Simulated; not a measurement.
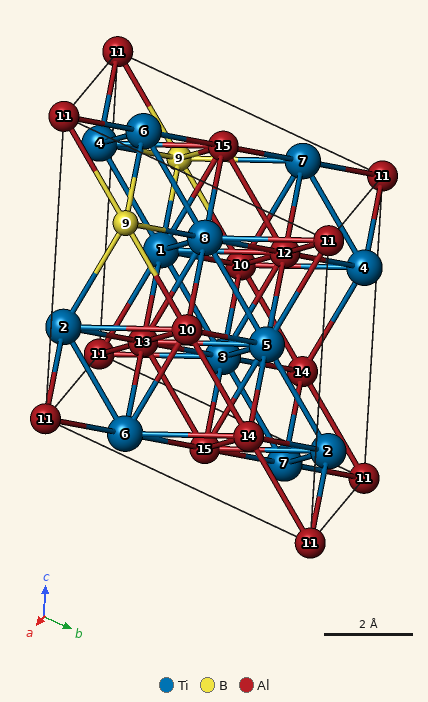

The starting structure (ball-and-stick view of the cell of the calculation, seen slightly off an axis; atoms are numbered from 1 in the order of the input). An atom can appear more than once, as a periodic image.

Run report: Ti8Al6B, geometry relaxation (part 1 of 2)

Ti8Al6B (defect cell, 15 atoms in the cell), computed with DFT PBE, scalar-relativistic, plane waves, PAW, no spin polarisation.

The structure derives from a Materials Project entry. It belongs to a series of runs on one base structure; here: B on a Al site beside a Al vacancy, charge +0, atoms relaxed. Figures and captions count atoms from 1; the log counts them from 0 in places.

### The input
```yaml
crystal:
  lattice:
    - [0.0, 5.6432814771, 4.0782742135]
    - [5.6432814771, 0.0, -4.0782742135]
    - [-5.6432814771, 0.0, -4.0782742135]
  atoms:
    - { symbol: Ti, position: [0.25, 0.25, 0.5] }
    - { symbol: Ti, position: [0.75, 0.0, 0.25] }
    - { symbol: Ti, position: [0.25, 0.5, 0.25] }
    - { symbol: Ti, position: [0.25, 0.0, 0.75] }
    - { symbol: Ti, position: [0.75, 0.75, 0.5] }
    - { symbol: Ti, position: [0.75, 0.25, 0.0] }
    - { symbol: Ti, position: [0.25, 0.75, 0.0] }
    - { symbol: Ti, position: [0.75, 0.5, 0.75] }
    - { symbol: B, position: [0.0, 0.25, 0.75] }
    - { symbol: Al, position: [0.0, 0.5, 0.5] }
    - { symbol: Al, position: [0.0, 0.0, 0.0] }
    - { symbol: Al, position: [0.5, 0.75, 0.75] }
    - { symbol: Al, position: [0.5, 0.25, 0.25] }
    - { symbol: Al, position: [0.0, 0.75, 0.25] }
    - { symbol: Al, position: [0.5, 0.5, 0.0] }
basis:
  ecutwfc: 420
  xc_grid: 2
kpoints:
  mp_grid: { grid: [4, 4, 4], shift: [0.5, 0.5, 0.5] }
hamiltonian:
  xc: pbe
scf:
  occupations: { method: gaussian, width: 0.1 }
output:
  forces: true
  stress: false
  eigenvalues: true
  write_density: true
  write_potential: true
  elf: true
  volumetric_format: npy
relax:
  adjacent_minimum: "off"
  f_tol: 0.02
  max_steps: 60
```

Launch command:
```bash
dft run input.yaml --threads 4 --pin off --max-ram 10240MiB --backend cpu --events-out ev --progress --plain --runs-dir out
```

### The program's output
```
Engine: dft, x86_64-unknown-linux-gnu
Pseudopotentials: kind: paw
Pseudopotential: Ti, paw, valence charge 12, recommended cutoff 420 eV (normal), Ti.paw
Pseudopotential: B, paw, valence charge 3, recommended cutoff 420 eV (normal), B.paw
Pseudopotential: Al, paw, valence charge 3, recommended cutoff 420 eV (normal), Al.paw
Functional definition: PBE
  parameter kappa = 0.804
  parameter beta = 0.06672455060314922
  exchange = pbe_x(kappa = kappa, mu = beta*pi^2/3)
  correlation = pbe_c(beta = beta)
Crystal: 15 atoms, lattice volume = 259.759 Å³
Basis set: ecut = 420 eV, 5097 PW (Γ), exchange–correlation on 96×96×96 points (8 copies of the dense FFT grid, shifted against one another)
Bands: 74, of which v1, the nominal top of the filled ones, is band 59 counted from 1 (58 counted from 0)
Symmetry: 4 space group operations
Space group: Fmm2 (ITA 42), of the structure as read, at distance tolerance 6.4e-5 Å
k-points: 15 of 64 (time reversal used)
Non-local potential: Ti, projectors of the file, l = 0: 3, l = 1: 2, l = 2: 3, l = 3: 1
Non-local potential: B, projectors of the file, l = 0: 2, l = 1: 2, l = 2: 1
Non-local potential: Al, projectors of the file, l = 0: 2, l = 1: 2, l = 2: 1
PAW form: soft (Blöchl's): semilocal exchange-correlation on the pseudo side does not see the compensation charge
PAW one-centre angular grid: Ti, 590 points (default); XC on 64 Gauss nodes
PAW one-centre angular grid: B, 110 points (default); XC on 64 Gauss nodes
PAW one-centre angular grid: Al, 110 points (default); XC on 64 Gauss nodes
Initial density: superposition of atomic densities (neutral atoms: chi_scale 0, normalization atom), corrected by the library's trained network
Initial wavefunctions: pseudopotential atomic-orbital guess
Functional: x = pbe(κ = 0.804, μ = 0.2195149727645171), c = pbe(β = 0.06672455060314922)
SCF iter   1: F=—  HF=-23380.044492 eV  |F-HF|=—  |Δ(HF+E_count)|=         —  Δρ=4.79e-3  dr2=5.48e-2  ethr=1.77e-3  ⟨swp⟩=5.8  Hψ=4529  notcnv=0
preconditioner: auto → Kerker (q_TF=auto, 2.389 Å⁻¹)  [metal: Δε(μ)=0.028 eV  Ē_g=3.699 eV  σ=0.100 eV  W_gap=0.15  n_scr=54 (ndim 8)  ℏωp=16.8 eV  f_vac=0.000  D(μ)=12.90/eV (n_scr^D=134)]
SCF iter   2: F=—  HF=-23380.039609 eV  |F-HF|=—  |Δ(HF+E_count)|=   4.88e-3  Δρ=2.38e-3  dr2=1.45e-2  ethr=4.68e-5  ⟨swp⟩=2.0  Hψ=1428  notcnv=0  defer=1
SCF iter   3: F=—  HF=-23380.038336 eV  |F-HF|=—  |Δ(HF+E_count)|=   1.27e-3  Δρ=7.03e-4  dr2=2.54e-3  ethr=1.24e-5  ⟨swp⟩=2.5  Hψ=1358  notcnv=0  defer=1
SCF iter   4: F=—  HF=-23380.038114 eV  |F-HF|=—  |Δ(HF+E_count)|=   2.22e-4  Δρ=2.30e-4  dr2=4.25e-4  ethr=2.17e-6  ⟨swp⟩=2.0  Hψ=1295  notcnv=0  defer=1
SCF iter   5: F=—  HF=-23380.038047 eV  |F-HF|=—  |Δ(HF+E_count)|=   6.72e-5  Δρ=9.46e-5  dr2=5.21e-5  ethr=3.63e-7  ⟨swp⟩=2.0  Hψ=1289  notcnv=0  defer=1
SCF iter   6: F=-23380.038045 eV  HF=-23380.038045 eV  |F-HF|=3.69e-7  |Δ(HF+E_count)|=   1.99e-6  Δρ=2.75e-5  dr2=3.68e-6  ethr=8.55e-9  ⟨swp⟩=18.2  Hψ=10083  notcnv=0
SCF 1 converged in 6 iterations: F = -23380.038045 eV  dr2 = 3.68e-6
  greatest PAW one-centre occupation: 0.999 electrons in one spin orbital (limit 2), on the Ti atom at site 6 (counted from 0), in its partial waves of l = 0
relax step   1: F+E_penalty+E_count = -23380.03804458 eV  Δ(F+E_penalty+E_count) = +0.000e0 eV  max|allowed force component| = 5.572e-1 eV/Å  Δτ_max = 0.0000 Å  (6 SCF iters, dr2 threshold 1.00e-5 eV, accepted)
Initial density: handed on by an earlier stage of this run
Initial wavefunctions: those handed on with the density
iter 1 solved again at ethr=1.01e-3 eV; its pass at ethr=3.10e-3 eV (dr2=1.18e0 eV) is discarded
SCF iter   1: F=—  HF=-23380.529730 eV  |F-HF|=—  |Δ(HF+E_count)|=         —  Δρ=1.29e-2  dr2=1.19e0  ethr=1.01e-3  ⟨swp⟩=1.1  Hψ=4187  notcnv=0  defer=79
preconditioner: auto → Kerker (q_TF=auto, 2.389 Å⁻¹)  [metal: Δε(μ)=0.014 eV  Ē_g=3.708 eV  σ=0.100 eV  W_gap=0.08  n_scr=54 (ndim 8)  ℏωp=16.8 eV  f_vac=0.000  D(μ)=15.19/eV (n_scr^D=140)]
SCF iter   2: F=—  HF=-23380.396774 eV  |F-HF|=—  |Δ(HF+E_count)|=   1.33e-1  Δρ=7.42e-3  dr2=4.55e-1  ethr=1.01e-3  ⟨swp⟩=1.1  Hψ=1026  notcnv=0  defer=79
SCF iter   3: F=—  HF=-23380.314615 eV  |F-HF|=—  |Δ(HF+E_count)|=   8.22e-2  Δρ=1.05e-3  dr2=4.24e-3  ethr=3.89e-4  ⟨swp⟩=2.0  Hψ=1554  notcnv=0  defer=81
SCF iter   4: F=—  HF=-23380.313879 eV  |F-HF|=—  |Δ(HF+E_count)|=   7.36e-4  Δρ=2.82e-4  dr2=4.35e-4  ethr=3.63e-6  ⟨swp⟩=2.0  Hψ=1620  notcnv=0  defer=81
SCF iter   5: F=—  HF=-23380.313797 eV  |F-HF|=—  |Δ(HF+E_count)|=   8.15e-5  Δρ=8.29e-5  dr2=2.26e-5  ethr=3.72e-7  ⟨swp⟩=2.0  Hψ=1393  notcnv=0  defer=81
SCF iter   6: F=-23380.313793 eV  HF=-23380.313794 eV  |F-HF|=1.19e-6  |Δ(HF+E_count)|=   2.92e-6  Δρ=2.39e-5  dr2=2.34e-6  ethr=1.66e-8  ⟨swp⟩=19.4  Hψ=10234  notcnv=0
SCF 2 converged in 6 iterations: F = -23380.313793 eV  dr2 = 2.34e-6
  greatest PAW one-centre occupation: 0.999 electrons in one spin orbital (limit 2), on the Ti atom at site 2 (counted from 0), in its partial waves of l = 0
relax step   2: F+E_penalty+E_count = -23380.31379318 eV  Δ(F+E_penalty+E_count) = -2.757e-1 eV  max|allowed force component| = 3.892e-1 eV/Å  Δτ_max = 0.1950 Å  (6 SCF iters, dr2 threshold 1.94e-5 eV, accepted)
SCF iter   1: F=—  HF=-23380.383874 eV  |F-HF|=—  |Δ(HF+E_count)|=         —  Δρ=3.17e-3  dr2=4.21e-2  ethr=1.26e-3  ⟨swp⟩=3.3  Hψ=2124  notcnv=0  defer=88
preconditioner: auto → Kerker (q_TF=auto, 2.389 Å⁻¹)  [metal: Δε(μ)=0.019 eV  Ē_g=3.710 eV  σ=0.100 eV  W_gap=0.11  n_scr=54 (ndim 8)  ℏωp=16.8 eV  f_vac=0.000  D(μ)=14.78/eV (n_scr^D=140)]
SCF iter   2: F=—  HF=-23380.379347 eV  |F-HF|=—  |Δ(HF+E_count)|=   4.53e-3  Δρ=1.76e-3  dr2=1.55e-2  ethr=3.60e-5  ⟨swp⟩=1.0  Hψ=1290  notcnv=0  defer=88
SCF iter   3: F=—  HF=-23380.376716 eV  |F-HF|=—  |Δ(HF+E_count)|=   2.63e-3  Δρ=2.68e-4  dr2=3.65e-4  ethr=1.33e-5  ⟨swp⟩=2.0  Hψ=1380  notcnv=0  defer=88
SCF iter   4: F=—  HF=-23380.376647 eV  |F-HF|=—  |Δ(HF+E_count)|=   6.93e-5  Δρ=7.40e-5  dr2=2.86e-5  ethr=3.12e-7  ⟨swp⟩=2.0  Hψ=1398  notcnv=0  defer=88
iter 5 did not close the SCF: its close was put off for the readings that it lacked (scf_convergence_deferred on its scf_iter line)
SCF iter   5: F=-23380.376641 eV  HF=-23380.376643 eV  |F-HF|=1.35e-6  |Δ(HF+E_count)|=   3.92e-6  Δρ=2.82e-5  dr2=3.21e-6  ethr=2.44e-8  ⟨swp⟩=2.0  Hψ=1405  notcnv=0  defer=88
SCF iter   6: F=-23380.376642 eV  HF=-23380.376643 eV  |F-HF|=2.30e-7  |Δ(HF+E_count)|=   2.94e-7  Δρ=1.04e-5  dr2=4.81e-7  ethr=2.75e-9  ⟨swp⟩=16.2  Hψ=8345  notcnv=0
SCF 3 converged in 6 iterations: F = -23380.376642 eV  dr2 = 4.81e-7
relax step   3: F+E_penalty+E_count = -23380.37664229 eV  Δ(F+E_penalty+E_count) = -6.285e-2 eV  max|allowed force component| = 1.687e-1 eV/Å  Δτ_max = 0.0724 Å  (6 SCF iters, dr2 threshold 9.47e-6 eV, accepted)
SCF iter   1: F=—  HF=-23380.418316 eV  |F-HF|=—  |Δ(HF+E_count)|=         —  Δρ=3.87e-3  dr2=8.71e-2  ethr=4.71e-4  ⟨swp⟩=3.9  Hψ=2205  notcnv=0  defer=89
preconditioner: auto → Kerker (q_TF=auto, 2.389 Å⁻¹)  [metal: Δε(μ)=0.027 eV  Ē_g=3.706 eV  σ=0.100 eV  W_gap=0.15  n_scr=54 (ndim 8)  ℏωp=16.8 eV  f_vac=0.000  D(μ)=14.00/eV (n_scr^D=136)]
SCF iter   2: F=—  HF=-23380.409994 eV  |F-HF|=—  |Δ(HF+E_count)|=   8.32e-3  Δρ=2.15e-3  dr2=2.81e-2  ethr=7.45e-5  ⟨swp⟩=1.0  Hψ=1290  notcnv=0  defer=89
SCF iter   3: F=—  HF=-23380.405175 eV  |F-HF|=—  |Δ(HF+E_count)|=   4.82e-3  Δρ=3.72e-4  dr2=7.11e-4  ethr=2.40e-5  ⟨swp⟩=2.0  Hψ=1402  notcnv=0  defer=89
SCF iter   4: F=—  HF=-23380.404974 eV  |F-HF|=—  |Δ(HF+E_count)|=   2.01e-4  Δρ=9.24e-5  dr2=5.68e-5  ethr=6.07e-7  ⟨swp⟩=2.0  Hψ=1421  notcnv=0  defer=89
iter 5 did not close the SCF: its close was put off for the readings that it lacked (scf_convergence_deferred on its scf_iter line)
SCF iter   5: F=-23380.404964 eV  HF=-23380.404966 eV  |F-HF|=1.88e-6  |Δ(HF+E_count)|=   7.68e-6  Δρ=3.57e-5  dr2=4.85e-6  ethr=4.86e-8  ⟨swp⟩=2.0  Hψ=1393  notcnv=0  defer=89
SCF iter   6: F=-23380.404966 eV  HF=-23380.404966 eV  |F-HF|=4.04e-7  |Δ(HF+E_count)|=   3.59e-7  Δρ=1.40e-5  dr2=7.51e-7  ethr=4.15e-9  ⟨swp⟩=16.7  Hψ=8917  notcnv=0
SCF 4 converged in 6 iterations: F = -23380.404966 eV  dr2 = 7.51e-7
relax step   4: F+E_penalty+E_count = -23380.40496552 eV  Δ(F+E_penalty+E_count) = -2.832e-2 eV  max|allowed force component| = 1.521e-1 eV/Å  Δτ_max = 0.0732 Å  (6 SCF iters, dr2 threshold 5.34e-6 eV, accepted)
SCF iter   1: F=—  HF=-23380.425428 eV  |F-HF|=—  |Δ(HF+E_count)|=         —  Δρ=2.70e-3  dr2=5.09e-2  ethr=3.39e-4  ⟨swp⟩=2.6  Hψ=1971  notcnv=0  defer=87
preconditioner: auto → Kerker (q_TF=auto, 2.389 Å⁻¹)  [metal: Δε(μ)=0.012 eV  Ē_g=3.697 eV  σ=0.100 eV  W_gap=0.07  n_scr=54 (ndim 8)  ℏωp=16.8 eV  f_vac=0.000  D(μ)=13.85/eV (n_scr^D=136)]
SCF iter   2: F=—  HF=-23380.421103 eV  |F-HF|=—  |Δ(HF+E_count)|=   4.32e-3  Δρ=1.40e-3  dr2=1.38e-2  ethr=4.35e-5  ⟨swp⟩=1.0  Hψ=1290  notcnv=0  defer=87
SCF iter   3: F=—  HF=-23380.418813 eV  |F-HF|=—  |Δ(HF+E_count)|=   2.29e-3  Δρ=2.69e-4  dr2=3.54e-4  ethr=1.18e-5  ⟨swp⟩=2.0  Hψ=1399  notcnv=0  defer=87
SCF iter   4: F=—  HF=-23380.418667 eV  |F-HF|=—  |Δ(HF+E_count)|=   1.47e-4  Δρ=7.70e-5  dr2=2.36e-5  ethr=3.02e-7  ⟨swp⟩=2.0  Hψ=1420  notcnv=0  defer=87
iter 5 did not close the SCF: its close was put off for the readings that it lacked (scf_convergence_deferred on its scf_iter line)
SCF iter   5: F=-23380.418662 eV  HF=-23380.418664 eV  |F-HF|=1.75e-6  |Δ(HF+E_count)|=   2.75e-6  Δρ=2.95e-5  dr2=2.89e-6  ethr=2.02e-8  ⟨swp⟩=2.1  Hψ=1494  notcnv=0  defer=87
SCF iter   6: F=-23380.418664 eV  HF=-23380.418664 eV  |F-HF|=1.24e-7  |Δ(HF+E_count)|=   3.34e-7  Δρ=8.61e-6  dr2=2.55e-7  ethr=2.47e-9  ⟨swp⟩=15.1  Hψ=8567  notcnv=0
SCF 5 converged in 6 iterations: F = -23380.418664 eV  dr2 = 2.55e-7
relax step   5: F+E_penalty+E_count = -23380.41866365 eV  Δ(F+E_penalty+E_count) = -1.370e-2 eV  max|allowed force component| = 8.365e-2 eV/Å  Δτ_max = 0.0737 Å  (6 SCF iters, dr2 threshold 4.35e-6 eV, accepted)
SCF iter   1: F=—  HF=-23380.423968 eV  |F-HF|=—  |Δ(HF+E_count)|=         —  Δρ=1.27e-3  dr2=1.16e-2  ethr=8.93e-5  ⟨swp⟩=2.0  Hψ=1953  notcnv=0  defer=80
preconditioner: auto → Kerker (q_TF=auto, 2.389 Å⁻¹)  [metal: Δε(μ)=0.012 eV  Ē_g=3.698 eV  σ=0.100 eV  W_gap=0.07  n_scr=54 (ndim 8)  ℏωp=16.8 eV  f_vac=0.000  D(μ)=13.80/eV (n_scr^D=136)]
SCF iter   2: F=—  HF=-23380.422867 eV  |F-HF|=—  |Δ(HF+E_count)|=   1.10e-3  Δρ=6.85e-4  dr2=3.40e-3  ethr=9.92e-6  ⟨swp⟩=1.0  Hψ=1290  notcnv=0  defer=79
SCF iter   3: F=—  HF=-23380.422270 eV  |F-HF|=—  |Δ(HF+E_count)|=   5.97e-4  Δρ=1.26e-4  dr2=7.74e-5  ethr=2.90e-6  ⟨swp⟩=2.0  Hψ=1398  notcnv=0  defer=79
SCF iter   4: F=—  HF=-23380.422173 eV  |F-HF|=—  |Δ(HF+E_count)|=   9.71e-5  Δρ=3.15e-5  dr2=4.87e-6  ethr=6.62e-8  ⟨swp⟩=2.0  Hψ=1418  notcnv=0  defer=79
iter 5 did not close the SCF: its close was put off for the readings that it lacked (scf_convergence_deferred on its scf_iter line)
SCF iter   5: F=-23380.422172 eV  HF=-23380.422173 eV  |F-HF|=1.86e-7  |Δ(HF+E_count)|=   6.44e-7  Δρ=1.18e-5  dr2=4.68e-7  ethr=4.16e-9  ⟨swp⟩=2.0  Hψ=1391  notcnv=0  defer=79
SCF iter   6: F=-23380.422173 eV  HF=-23380.422173 eV  |F-HF|=5.15e-8  |Δ(HF+E_count)|=   2.45e-8  Δρ=4.86e-6  dr2=8.58e-8  ethr=4.00e-10  ⟨swp⟩=14.1  Hψ=8162  notcnv=0
SCF 6 converged in 6 iterations: F = -23380.422173 eV  dr2 = 8.58e-8
  greatest PAW one-centre occupation: 0.999 electrons in one spin orbital (limit 2), on the Ti atom at site 3 (counted from 0), in its partial waves of l = 0
relax step   6: F+E_penalty+E_count = -23380.42217257 eV  Δ(F+E_penalty+E_count) = -3.509e-3 eV  max|allowed force component| = 3.374e-2 eV/Å  Δτ_max = 0.0352 Å  (6 SCF iters, dr2 threshold 2.12e-6 eV, accepted)
SCF iter   1: F=—  HF=-23380.422953 eV  |F-HF|=—  |Δ(HF+E_count)|=         —  Δρ=5.47e-4  dr2=1.59e-3  ethr=2.03e-5  ⟨swp⟩=2.0  Hψ=1844  notcnv=0  defer=2
preconditioner: auto → Kerker (q_TF=auto, 2.389 Å⁻¹)  [metal: Δε(μ)=0.013 eV  Ē_g=3.695 eV  σ=0.100 eV  W_gap=0.08  n_scr=54 (ndim 8)  ℏωp=16.8 eV  f_vac=0.000  D(μ)=13.75/eV (n_scr^D=136)]
SCF iter   2: F=—  HF=-23380.422753 eV  |F-HF|=—  |Δ(HF+E_count)|=   2.00e-4  Δρ=3.19e-4  dr2=6.01e-4  ethr=1.36e-6  ⟨swp⟩=1.0  Hψ=1290  notcnv=0  defer=2
SCF iter   3: F=—  HF=-23380.422609 eV  |F-HF|=—  |Δ(HF+E_count)|=   1.44e-4  Δρ=4.45e-5  dr2=8.01e-6  ethr=5.13e-7  ⟨swp⟩=2.0  Hψ=1419  notcnv=0  defer=2
SCF iter   4: F=—  HF=-23380.422524 eV  |F-HF|=—  |Δ(HF+E_count)|=   8.53e-5  Δρ=1.64e-5  dr2=9.37e-7  ethr=6.84e-9  ⟨swp⟩=2.0  Hψ=1405  notcnv=0  defer=2
iter 5 did not close the SCF: its close was put off for the readings that it lacked (scf_convergence_deferred on its scf_iter line)
SCF iter   5: F=-23380.422523 eV  HF=-23380.422523 eV  |F-HF|=4.04e-8  |Δ(HF+E_count)|=   1.02e-7  Δρ=4.38e-6  dr2=7.88e-8  ethr=8.01e-10  ⟨swp⟩=2.0  Hψ=1324  notcnv=0  defer=2
SCF iter   6: F=-23380.422523 eV  HF=-23380.422523 eV  |F-HF|=5.89e-9  |Δ(HF+E_count)|=   8.99e-9  Δρ=1.79e-6  dr2=1.43e-8  ethr=6.74e-11  ⟨swp⟩=12.0  Hψ=7164  notcnv=0
SCF 7 converged in 6 iterations: F = -23380.422523 eV  dr2 = 1.43e-8
relax step   7: F+E_penalty+E_count = -23380.42252339 eV  Δ(F+E_penalty+E_count) = -3.508e-4 eV  max|allowed force component| = 1.002e-2 eV/Å  Δτ_max = 0.0188 Å  (6 SCF iters, accepted)
```

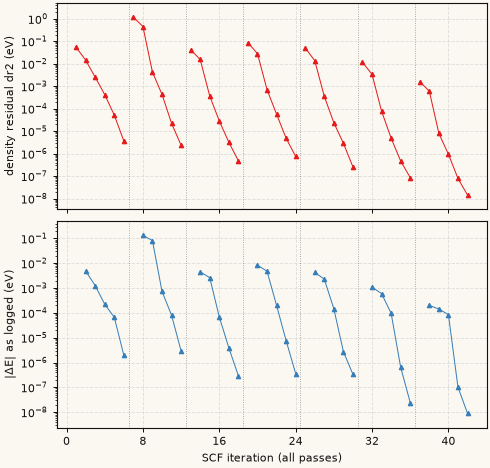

Convergence of the self-consistent field: density residual dr2 and size of the energy change against the SCF iteration. The dotted lines part the SCF passes of the relaxation: geometry steps, rejected trials and re-solves on a re-selected basis. The 7 passes take 6 iterations each, 42 in all.

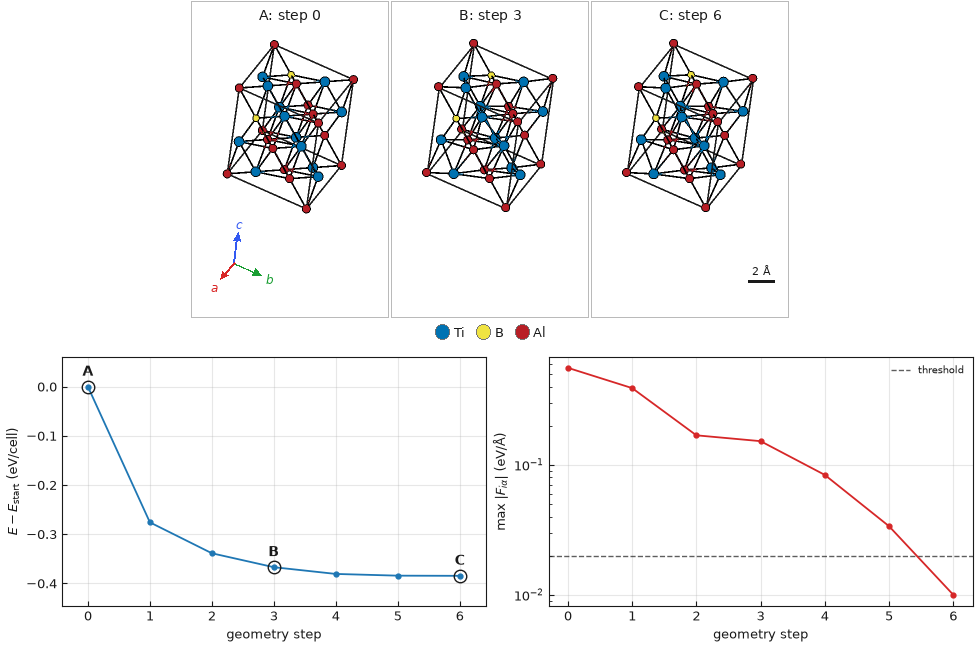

Frames of the relaxation (ball-and-stick view of the cell of the calculation, seen at an oblique angle) above the curves, on which the letters mark them (the first geometry is step 0 here and step 1 in the log).

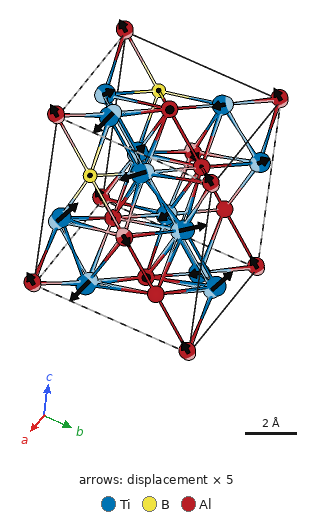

Start (faint) and end (solid) with the displacements as black arrows, magnified 5 times (ball-and-stick view of the cell of the calculation, seen at an oblique angle). Over 6 geometry steps the energy falls by 0.384 eV per cell of the calculation. The largest force component goes from 0.56 to 0.01 eV/Å. The largest moves, 0.24 Å, are those of Ti2, Ti5, Ti6 and Ti8. By element the largest moves are Ti 0.24 Å, Al 0.12 Å, B 0.03 Å. The cell doesn't change. Among the contacts that change: Ti2–B9 2.853 → 2.630 Å, Ti2–Al12 2.853 → 3.051 Å, Ti2–Ti6 2.822 → 2.978 Å, B9–Al15 2.822 → 2.950 Å. (Atoms are counted from 1 in the order of the input.)

```
SCF converged after 6 iterations
Free energy (F): -23380.422523 eV
Harris-Foulkes:  -23380.422523 eV  (|F-HF|=5.89e-9)
Internal energy: -23380.353683 eV  (E = F + TS)
E sigma→0 (E₀):  -23380.388103 eV
Entropy (-TS):   -0.068841 eV (-4.589 meV/atom)
Fermi energy:    9.972615 eV
--- Per-component energies (eV) ---
  E_band       = -1459.148494
  E_kinetic    = 2348.000479
  E_local      = -8900.945181  (includes V_loc(G=0)·N_el)
  E_nonlocal   = 144.797877
  E_hartree    = 3761.496174
  E_xc         = -1043.771761
  E_vxc        = -1178.750647  (∫ρ·V_xc dr)
  E_paw        = -11266.272836  (= ΣΔE_a)
  E_vpaw       = -1395.252777  (= ΣTr[D̂ρ^β])
  E_aug_tail   = 0.000959  (compensation charges beyond the density's cutoff)
  E_ewald      = -8423.659395
  E_smearing   = -0.068841  (= −TS)
  E_closure    = 0.000000  (closes the sum)
  Σ components = -23380.422523   (vs F -23380.422523, Δ=0.00e0)
```

The PBE relaxation behind this (15 atoms in its input) took 2 min (wall time) on 4 threads of AMD EPYC 7R43 (Zen 3), with a peak memory of 0.88 GiB. The host was shared, so the time is rough. The program was a development build.
